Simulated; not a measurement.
# Geometry relaxation of Ba$_{8}$Ti$_{7}$O$_{24}$ (part 1 of 3)

Ba$_{8}$Ti$_{7}$O$_{24}$ (defect cell, 39 atoms in the cell), computed with DFT PBE, scalar-relativistic, plane waves, PAW, spin-polarised.

The structure derives from an entry of the Crystallography Open Database. Figures and captions count atoms from 1; the log counts them from 0 in places.

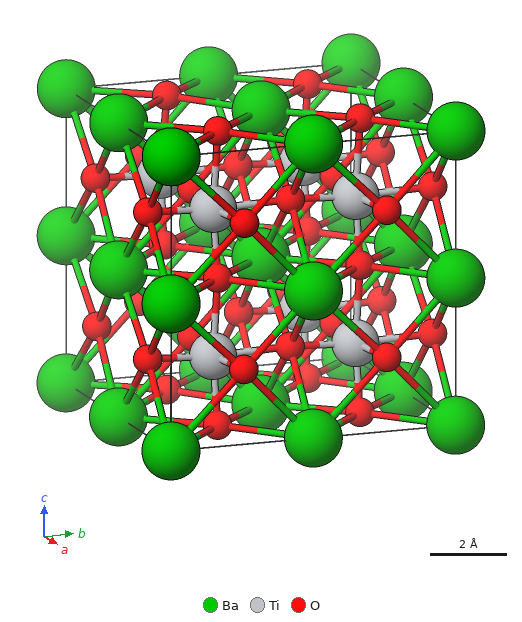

**Figure 1.** The structure as given in the input (ball-and-stick view of the cell of the calculation, seen slightly off an axis). An atom can appear more than once, as a periodic image.

Input:
```yaml
crystal:
  lattice:
    - [5.654733, 3.264762, 4.636787]
    - [-5.654733, 3.264762, 4.636787]
    - [0.0, -6.529523, 4.636787]
  atoms:
    - { symbol: Ba, position: [0.0, 0.0, 0.0] }
    - { symbol: Ba, position: [0.0, 0.0, 0.5] }
    - { symbol: Ba, position: [0.0, 0.5, 0.0] }
    - { symbol: Ba, position: [0.0, 0.5, 0.5] }
    - { symbol: Ba, position: [0.5, 0.0, 0.0] }
    - { symbol: Ba, position: [0.5, 0.0, 0.5] }
    - { symbol: Ba, position: [0.5, 0.5, 0.0] }
    - { symbol: Ba, position: [0.5, 0.5, 0.5] }
    - { symbol: Ti, position: [0.24225, 0.24225, 0.74225] }
    - { symbol: Ti, position: [0.24225, 0.74225, 0.24225] }
    - { symbol: Ti, position: [0.24225, 0.74225, 0.74225] }
    - { symbol: Ti, position: [0.74225, 0.24225, 0.24225] }
    - { symbol: Ti, position: [0.74225, 0.24225, 0.74225] }
    - { symbol: Ti, position: [0.74225, 0.74225, 0.24225] }
    - { symbol: Ti, position: [0.74225, 0.74225, 0.74225] }
    - { symbol: O, position: [0.2551083524, 0.25894812, 0.0133718971], spin: 0.5 }
    - { symbol: O, position: [0.2546044437, 0.2488671756, 0.5062220596], spin: 0.5 }
    - { symbol: O, position: [0.2543, 0.7543, 0.00875] }
    - { symbol: O, position: [0.2543, 0.7543, 0.50875] }
    - { symbol: O, position: [0.7543, 0.2543, 0.00875] }
    - { symbol: O, position: [0.7543, 0.2543, 0.50875] }
    - { symbol: O, position: [0.7543, 0.7543, 0.00875] }
    - { symbol: O, position: [0.7543, 0.7543, 0.50875] }
    - { symbol: O, position: [0.0152162671, 0.2501176309, 0.2587239105], spin: 0.5 }
    - { symbol: O, position: [0.00875, 0.2543, 0.7543] }
    - { symbol: O, position: [0.00875, 0.7543, 0.2543] }
    - { symbol: O, position: [0.00875, 0.7543, 0.7543] }
    - { symbol: O, position: [0.50930067, 0.2535995311, 0.2537691833], spin: 0.5 }
    - { symbol: O, position: [0.50875, 0.2543, 0.7543] }
    - { symbol: O, position: [0.50875, 0.7543, 0.2543] }
    - { symbol: O, position: [0.50875, 0.7543, 0.7543] }
    - { symbol: O, position: [0.2537728354, 0.0146688645, 0.2493519042], spin: 0.5 }
    - { symbol: O, position: [0.2543, 0.00875, 0.7543] }
    - { symbol: O, position: [0.2585528956, 0.5108321058, 0.25610474], spin: 0.5 }
    - { symbol: O, position: [0.2543, 0.50875, 0.7543] }
    - { symbol: O, position: [0.7543, 0.00875, 0.2543] }
    - { symbol: O, position: [0.7543, 0.00875, 0.7543] }
    - { symbol: O, position: [0.7543, 0.50875, 0.2543] }
    - { symbol: O, position: [0.7543, 0.50875, 0.7543] }
magnetization:
  spin_polarized: true
basis:
  ecutwfc: 420
  fft_grid_basis: typed
kpoints:
  mp_grid: { grid: [3, 3, 3] }
hamiltonian:
  xc: pbe
  pseudopotentials: { kind: paw }
scf:
  occupations: { method: gaussian, width: 0.05 }
output:
  forces: true
  stress: false
  eigenvalues: false
  bader: false
  write_density: false
  volumetric_format: npy
  populations: true
relax:
  adjacent_minimum: "off"
  max_steps: 30
  f_tol: 0.05
```

Machine: 4 threads of Arm Neoverse V1, 24 GiB of memory available, shared host.

Command:
```bash
dft run input.yaml --threads 4 --pin off --max-ram 10240MiB --backend cpu --events-out ev --progress --plain --runs-dir out
```

What the program printed:
```
settings of this run that can trade accuracy for cost: output.eigenvalues: false. Do not mix this run's numbers with those of runs without the same settings; the input reference describes each key
Engine: dft, aarch64-unknown-linux-gnu
Pseudopotentials: kind: paw
Pseudopotential: Ba, paw, valence charge 10, recommended cutoff 420 eV (normal), Ba.paw
Pseudopotential: Ti, paw, valence charge 12, recommended cutoff 420 eV (normal), Ti.paw
Pseudopotential: O, paw, valence charge 6, recommended cutoff 420 eV (normal), O.paw
Functional definition: PBE
  parameter kappa = 0.804
  parameter beta = 0.06672455060314922
  exchange = pbe_x(kappa = kappa, mu = beta*pi^2/3)
  correlation = pbe_c(beta = beta)
Crystal: 39 atoms, lattice volume = 513.608 Å³
Basis set: ecut = 420 eV, 9993 PW (Γ), exchange–correlation on 108×108×108 points (8 copies of the dense FFT grid, shifted against one another)
Bands: 195, of which v1, the nominal top of the filled ones, is band 154 counted from 1 (153 counted from 0)
Symmetry: 1 space group operations
Space group: P1 (ITA 1), of the structure as read, at distance tolerance 8.0e-5 Å
Magnetic group: BNS 1.1 (UNI 1), of the structure as read, at distance tolerance 8.0e-5 Å
k-points: 14 of 27 (time reversal used)
Non-local potential: Ba, projectors of the file, l = 0: 3, l = 1: 2, l = 2: 2, l = 3: 2
Non-local potential: Ti, projectors of the file, l = 0: 3, l = 1: 2, l = 2: 3, l = 3: 1
Non-local potential: O, projectors of the file, l = 0: 2, l = 1: 2, l = 2: 1
PAW form: soft (Blöchl's): semilocal exchange-correlation on the pseudo side does not see the compensation charge
PAW one-centre angular grid: Ba, 194 points (default); XC on 64 Gauss nodes
PAW one-centre angular grid: Ti, 590 points (default); XC on 64 Gauss nodes
PAW one-centre angular grid: O, 110 points (default); XC on 64 Gauss nodes
Initial density: superposition of atomic densities (chi_scale 0.1, normalization cell, long waves kept (reshape's long-wave potential 0.17 eV rms))
Starting moments: Σ|m| = 3 μB on 6 of 39 sites
Initial wavefunctions: pseudopotential atomic-orbital guess
Functional: x = pbe(κ = 0.804, μ = 0.2195149727645171), c = pbe(β = 0.06672455060314922)
SCF iter   1: F=—  HF=-78769.161245 eV  |F-HF|=—  |Δ(HF+E_count)|=         —  Δρ=4.24e-2 (↑3.50e-2 ↓4.24e-2)  dr2=4.33e1  dr2_m=3.60e-1  M=3.358 μB ∫|m|=3.596 μB  β_m=0.30  ethr=3.10e-3  ⟨swp⟩=5.8  Hψ=23425  notcnv=0  defer=221
Mixer restart at iter 1: flushing history
preconditioner: auto → Kerker (q_TF=auto, 2.505 Å⁻¹)  [metal: Δε(μ)=0.002 eV  Ē_g=11.328 eV  σ=0.050 eV  W_gap=0.03  n_scr=146 (ndim 8)  ℏωp=25.2 eV  f_vac=0.000  D(μ)=17.15/eV (n_scr^D=122)]
spin=Collinear: Kerker preconditioning applied to the charge; magnetization (m = ρ↑ − ρ↓) channel mixes plain (no charge-response kernel on spin).
SCF iter   2: F=—  HF=-78762.594329 eV  |F-HF|=—  |Δ(HF+E_count)|=    6.57e0  Δρ=2.69e-2 (↑1.83e-2 ↓2.69e-2)  dr2=1.78e1  dr2_m=5.13e-1  M=3.988 μB ∫|m|=4.146 μB  β_m=0.48  ethr=3.10e-3  ⟨swp⟩=2.5  Hψ=9342  notcnv=0  defer=945
SCF iter   3: F=—  HF=-78761.172098 eV  |F-HF|=—  |Δ(HF+E_count)|=    1.42e0  Δρ=1.07e-2 (↑1.05e-2 ↓1.07e-2)  dr2=4.62e0  dr2_m=1.07e-1  M=4.000 μB ∫|m|=4.282 μB  β_m=0.69  ethr=3.10e-3  ⟨swp⟩=2.9  Hψ=7829  notcnv=0  defer=963
SCF iter   4: F=—  HF=-78761.652790 eV  |F-HF|=—  |Δ(HF+E_count)|=   4.81e-1  Δρ=4.57e-3 (↑4.35e-3 ↓4.57e-3)  dr2=7.71e-1  dr2_m=1.01e-2  M=4.000 μB ∫|m|=4.365 μB  β_m=0.75  ethr=1.50e-3  ⟨swp⟩=2.9  Hψ=9340  notcnv=0  defer=945
SCF iter   5: F=—  HF=-78761.587174 eV  |F-HF|=—  |Δ(HF+E_count)|=   6.56e-2  Δρ=4.54e-3 (↑3.27e-3 ↓4.54e-3)  dr2=3.65e-1  dr2_m=1.47e-2  M=4.000 μB ∫|m|=4.414 μB  β_m=0.75  ethr=2.50e-4  ⟨swp⟩=3.0  Hψ=7758  notcnv=0  defer=945
SCF iter   6: F=—  HF=-78761.590448 eV  |F-HF|=—  |Δ(HF+E_count)|=   3.27e-3  Δρ=2.22e-3 (↑1.82e-3 ↓2.22e-3)  dr2=1.04e-1  dr2_m=7.52e-3  M=4.000 μB ∫|m|=4.433 μB  β_m=0.80  ethr=1.18e-4  ⟨swp⟩=2.0  Hψ=7840  notcnv=0  defer=945
SCF iter   7: F=—  HF=-78761.589680 eV  |F-HF|=—  |Δ(HF+E_count)|=         —  Δρ=1.18e-3 (↑1.05e-3 ↓1.18e-3)  dr2=3.82e-2  dr2_m=2.77e-3  M=4.000 μB ∫|m|=4.453 μB  β_m=0.80  ethr=3.37e-5  ⟨swp⟩=2.0  Hψ=7727  notcnv=0  defer=945
Mixer restart at iter 7: flushing history
SCF iter   8: F=—  HF=-78761.590966 eV  |F-HF|=—  |Δ(HF+E_count)|=   1.29e-3  Δρ=7.85e-4 (↑6.70e-4 ↓7.85e-4)  dr2=2.12e-2  dr2_m=3.65e-4  M=4.000 μB ∫|m|=4.455 μB  β_m=0.84  ethr=1.24e-5  ⟨swp⟩=2.1  Hψ=9813  notcnv=0  defer=942
SCF iter   9: F=—  HF=-78761.591543 eV  |F-HF|=—  |Δ(HF+E_count)|=   5.77e-4  Δρ=7.31e-4 (↑6.14e-4 ↓7.31e-4)  dr2=1.49e-2  dr2_m=2.08e-4  M=4.000 μB ∫|m|=4.456 μB  β_m=0.75  ethr=6.90e-6  ⟨swp⟩=2.0  Hψ=10228  notcnv=0  defer=957
SCF iter  10: F=—  HF=-78761.590428 eV  |F-HF|=—  |Δ(HF+E_count)|=   1.12e-3  Δρ=3.65e-4 (↑2.80e-4 ↓3.65e-4)  dr2=4.18e-3  dr2_m=2.06e-4  M=4.000 μB ∫|m|=4.455 μB  β_m=0.88  ethr=4.82e-6  ⟨swp⟩=2.0  Hψ=9520  notcnv=0  defer=954
SCF iter  11: F=—  HF=-78761.590013 eV  |F-HF|=—  |Δ(HF+E_count)|=   4.15e-4  Δρ=2.38e-4 (↑2.18e-4 ↓2.38e-4)  dr2=1.81e-3  dr2_m=2.06e-5  M=4.000 μB ∫|m|=4.455 μB  β_m=0.80  ethr=1.36e-6  ⟨swp⟩=2.4  Hψ=9123  notcnv=0  defer=953
SCF iter  12: F=—  HF=-78761.589803 eV  |F-HF|=—  |Δ(HF+E_count)|=   2.10e-4  Δρ=1.83e-4 (↑1.10e-4 ↓1.83e-4)  dr2=3.82e-4  dr2_m=5.75e-5  M=4.000 μB ∫|m|=4.455 μB  β_m=0.87  ethr=5.88e-7  ⟨swp⟩=2.0  Hψ=9415  notcnv=0  defer=956
SCF iter  13: F=—  HF=-78761.589871 eV  |F-HF|=—  |Δ(HF+E_count)|=   6.78e-5  Δρ=1.30e-4 (↑9.94e-5 ↓1.30e-4)  dr2=2.41e-4  dr2_m=1.82e-5  M=4.000 μB ∫|m|=4.456 μB  β_m=0.76  ethr=1.24e-7  ⟨swp⟩=2.1  Hψ=9284  notcnv=0  defer=950
SCF iter  14: F=—  HF=-78761.589845 eV  |F-HF|=—  |Δ(HF+E_count)|=   2.63e-5  Δρ=5.34e-5 (↑2.77e-5 ↓5.34e-5)  dr2=3.08e-5  dr2_m=3.28e-6  M=4.000 μB ∫|m|=4.457 μB  β_m=0.78  ethr=7.82e-8  ⟨swp⟩=2.0  Hψ=8232  notcnv=0  defer=950
SCF iter  15: F=—  HF=-78761.589851 eV  |F-HF|=—  |Δ(HF+E_count)|=   6.23e-6  Δρ=1.40e-4 (↑1.92e-5 ↓1.40e-4)  dr2=1.69e-4  dr2_m=2.24e-5  M=4.000 μB ∫|m|=4.458 μB  β_m=0.77  ethr=1.00e-8  ⟨swp⟩=2.1  Hψ=9663  notcnv=0  defer=947
SCF iter  16: F=—  HF=-78761.589844 eV  |F-HF|=—  |Δ(HF+E_count)|=   6.72e-6  Δρ=6.99e-5 (↑9.08e-6 ↓6.99e-5)  dr2=4.25e-5  dr2_m=6.24e-6  M=4.000 μB ∫|m|=4.458 μB  β_m=0.89  ethr=1.00e-8  ⟨swp⟩=2.0  Hψ=15805  notcnv=0
SCF iter  17: F=-78761.589821 eV  HF=-78761.589844 eV  |F-HF|=2.23e-5  |Δ(HF+E_count)|=   5.37e-7  Δρ=5.11e-5 (↑9.84e-6 ↓5.11e-5)  dr2=2.50e-5  dr2_m=2.36e-6  M=4.000 μB ∫|m|=4.458 μB  ethr=1.00e-8  ⟨swp⟩=3.0  Hψ=11142  notcnv=0
SCF 1 converged in 17 iterations: F = -78761.589821 eV  dr2 = 2.50e-5
  greatest PAW one-centre occupation: 0.999 electrons in one spin orbital (limit 2), on the Ti atom at site 10 (counted from 0), in its partial waves of l = 0
relax step   1: F+E_penalty+E_count = -78761.58982142 eV  Δ(F+E_penalty+E_count) = +0.000e0 eV  max|allowed force component| = 1.588e0 eV/Å  Δτ_max = 0.0000 Å  (17 SCF iters, dr2 threshold 6.25e-5 eV, accepted)
Initial density: handed on by an earlier stage of this run
Starting moments: Σ|m| = 3 μB on 6 of 39 sites; this step starts from the density that it was given
Initial wavefunctions: those handed on with the density
SCF iter   1: F=—  HF=-78763.244618 eV  |F-HF|=—  |Δ(HF+E_count)|=         —  Δρ=4.46e-2 (↑2.22e-2 ↓4.46e-2)  dr2=5.16e1  dr2_m=2.04e0  M=0.414 μB ∫|m|=1.347 μB  β_m=0.30  ethr=3.10e-3  ⟨swp⟩=5.0  Hψ=15847  notcnv=0  defer=280
preconditioner: auto → Kerker (q_TF=auto, 2.505 Å⁻¹)  [metal: Δε(μ)=0.004 eV  Ē_g=12.266 eV  σ=0.050 eV  W_gap=0.04  n_scr=146 (ndim 8)  ℏωp=26.0 eV  f_vac=0.002  D(μ)=46.63/eV (n_scr^D=586)]
spin=Collinear: Kerker preconditioning applied to the charge; magnetization (m = ρ↑ − ρ↓) channel mixes plain (no charge-response kernel on spin).
SCF iter   2: F=—  HF=-78763.857040 eV  |F-HF|=—  |Δ(HF+E_count)|=   6.12e-1  Δρ=1.89e-2 (↑1.15e-2 ↓1.89e-2)  dr2=1.49e1  dr2_m=3.52e-1  M=1.883 μB ∫|m|=2.342 μB  β_m=0.34  ethr=3.10e-3  ⟨swp⟩=2.0  Hψ=9272  notcnv=0  defer=909
SCF iter   3: F=—  HF=-78763.422513 eV  |F-HF|=—  |Δ(HF+E_count)|=   4.35e-1  Δρ=1.47e-2 (↑9.71e-3 ↓1.47e-2)  dr2=1.20e1  dr2_m=1.69e-1  M=2.059 μB ∫|m|=2.457 μB  β_m=0.33  ethr=3.10e-3  ⟨swp⟩=2.0  Hψ=6524  notcnv=0  defer=924
SCF iter   4: F=—  HF=-78762.467743 eV  |F-HF|=—  |Δ(HF+E_count)|=   9.55e-1  Δρ=6.31e-3 (↑6.31e-3 ↓5.96e-3)  dr2=3.85e0  dr2_m=2.98e-2  M=2.911 μB ∫|m|=3.192 μB  β_m=0.42  ethr=3.10e-3  ⟨swp⟩=2.0  Hψ=5698  notcnv=0  defer=924
SCF iter   5: F=—  HF=-78761.846657 eV  |F-HF|=—  |Δ(HF+E_count)|=   6.21e-1  Δρ=8.92e-3 (↑4.62e-3 ↓8.92e-3)  dr2=8.90e-1  dr2_m=9.77e-2  M=3.422 μB ∫|m|=3.760 μB  β_m=0.53  ethr=1.25e-3  ⟨swp⟩=2.0  Hψ=6439  notcnv=0  defer=924
SCF iter   6: F=—  HF=-78762.121629 eV  |F-HF|=—  |Δ(HF+E_count)|=   2.75e-1  Δρ=7.96e-3 (↑4.35e-3 ↓7.96e-3)  dr2=5.82e-1  dr2_m=7.42e-2  M=3.620 μB ∫|m|=4.043 μB  β_m=0.49  ethr=2.89e-4  ⟨swp⟩=2.0  Hψ=8692  notcnv=0  defer=924
SCF iter   7: F=—  HF=-78762.132179 eV  |F-HF|=—  |Δ(HF+E_count)|=   1.05e-2  Δρ=2.97e-3 (↑2.61e-3 ↓2.97e-3)  dr2=8.32e-2  dr2_m=2.27e-2  M=3.456 μB ∫|m|=3.931 μB  β_m=0.61  ethr=1.89e-4  ⟨swp⟩=2.0  Hψ=8437  notcnv=0  defer=924
SCF iter   8: F=—  HF=-78762.133007 eV  |F-HF|=—  |Δ(HF+E_count)|=   8.28e-4  Δρ=1.84e-3 (↑1.40e-3 ↓1.84e-3)  dr2=6.45e-2  dr2_m=2.62e-3  M=3.353 μB ∫|m|=3.820 μB  β_m=0.55  ethr=2.70e-5  ⟨swp⟩=2.1  Hψ=8758  notcnv=0  defer=924
SCF iter   9: F=—  HF=-78762.130640 eV  |F-HF|=—  |Δ(HF+E_count)|=   2.37e-3  Δρ=1.12e-3 (↑7.88e-4 ↓1.12e-3)  dr2=1.49e-2  dr2_m=2.54e-3  M=3.341 μB ∫|m|=3.795 μB  β_m=0.60  ethr=2.10e-5  ⟨swp⟩=2.2  Hψ=8134  notcnv=0  defer=924
SCF iter  10: F=—  HF=-78762.134560 eV  |F-HF|=—  |Δ(HF+E_count)|=   3.92e-3  Δρ=6.42e-4 (↑4.76e-4 ↓6.42e-4)  dr2=2.32e-3  dr2_m=1.08e-3  M=3.338 μB ∫|m|=3.773 μB  β_m=0.80  ethr=4.84e-6  ⟨swp⟩=2.0  Hψ=8704  notcnv=0  defer=924
SCF iter  11: F=—  HF=-78762.135857 eV  |F-HF|=—  |Δ(HF+E_count)|=   1.30e-3  Δρ=4.72e-4 (↑3.00e-4 ↓4.72e-4)  dr2=2.37e-3  dr2_m=1.92e-4  M=3.334 μB ∫|m|=3.746 μB  β_m=0.76  ethr=7.54e-7  ⟨swp⟩=2.0  Hψ=9710  notcnv=0  defer=924
SCF iter  12: F=—  HF=-78762.135851 eV  |F-HF|=—  |Δ(HF+E_count)|=   6.42e-6  Δρ=2.44e-4 (↑2.08e-4 ↓2.44e-4)  dr2=1.05e-3  dr2_m=2.01e-5  M=3.330 μB ∫|m|=3.733 μB  β_m=0.67  ethr=7.54e-7  ⟨swp⟩=2.0  Hψ=8634  notcnv=0  defer=924
SCF iter  13: F=—  HF=-78762.135829 eV  |F-HF|=—  |Δ(HF+E_count)|=   2.21e-5  Δρ=1.57e-4 (↑1.15e-4 ↓1.57e-4)  dr2=4.29e-4  dr2_m=1.10e-5  M=3.331 μB ∫|m|=3.733 μB  β_m=0.55  ethr=3.42e-7  ⟨swp⟩=2.0  Hψ=8456  notcnv=0  defer=924
SCF iter  14: F=—  HF=-78762.135814 eV  |F-HF|=—  |Δ(HF+E_count)|=   1.49e-5  Δρ=1.01e-4 (↑3.25e-5 ↓1.01e-4)  dr2=1.09e-4  dr2_m=1.06e-5  M=3.330 μB ∫|m|=3.730 μB  β_m=0.76  ethr=1.39e-7  ⟨swp⟩=2.0  Hψ=7790  notcnv=0  defer=924
SCF iter  15: F=-78762.135794 eV  HF=-78762.135811 eV  |F-HF|=1.68e-5  |Δ(HF+E_count)|=   2.90e-6  Δρ=3.97e-5 (↑2.00e-5 ↓3.97e-5)  dr2=2.46e-5  dr2_m=1.90e-6  M=3.330 μB ∫|m|=3.730 μB  ethr=3.25e-8  ⟨swp⟩=2.8  Hψ=15995  notcnv=0
SCF 2 converged in 15 iterations: F = -78762.135794 eV  dr2 = 2.46e-5
[... from here on the iterations of each SCF are left out, up to the last one ...]
relax step   2: F+E_penalty+E_count = -78762.13579403 eV  Δ(F+E_penalty+E_count) = -5.460e-1 eV  max|allowed force component| = 7.616e-1 eV/Å  Δτ_max = 0.1954 Å  (15 SCF iters, dr2 threshold 1.00e-4 eV, accepted)
preconditioner: auto → Kerker (q_TF=auto, 2.505 Å⁻¹)  [metal: Δε(μ)=0.039 eV  Ē_g=12.336 eV  σ=0.050 eV  W_gap=0.40  n_scr=146 (ndim 8)  ℏωp=26.0 eV  f_vac=0.008  D(μ)=13.06/eV (n_scr^D=80)]
spin=Collinear: Kerker preconditioning applied to the charge; magnetization (m = ρ↑ − ρ↓) channel mixes plain (no charge-response kernel on spin).
SCF 3 converged in 14 iterations: F = -78762.513741 eV  dr2 = 6.17e-6
relax step   3: F+E_penalty+E_count = -78762.51374134 eV  Δ(F+E_penalty+E_count) = -3.779e-1 eV  max|allowed force component| = 1.246e0 eV/Å  Δτ_max = 0.1920 Å  (14 SCF iters, dr2 threshold 3.63e-5 eV, accepted)
preconditioner: auto → Kerker (q_TF=auto, 2.505 Å⁻¹)  [metal: Δε(μ)=0.002 eV  Ē_g=12.294 eV  σ=0.050 eV  W_gap=0.02  n_scr=146 (ndim 8)  ℏωp=26.0 eV  f_vac=0.005  D(μ)=17.68/eV (n_scr^D=146)]
spin=Collinear: Kerker preconditioning applied to the charge; magnetization (m = ρ↑ − ρ↓) channel mixes plain (no charge-response kernel on spin).
SCF 4 converged in 9 iterations: F = -78762.880153 eV  dr2 = 3.88e-5
```

Cost: the run behind this (39 atoms in its input) took 21 min on 4 threads of Arm Neoverse V1. The machine was shared, and the program was a development build.
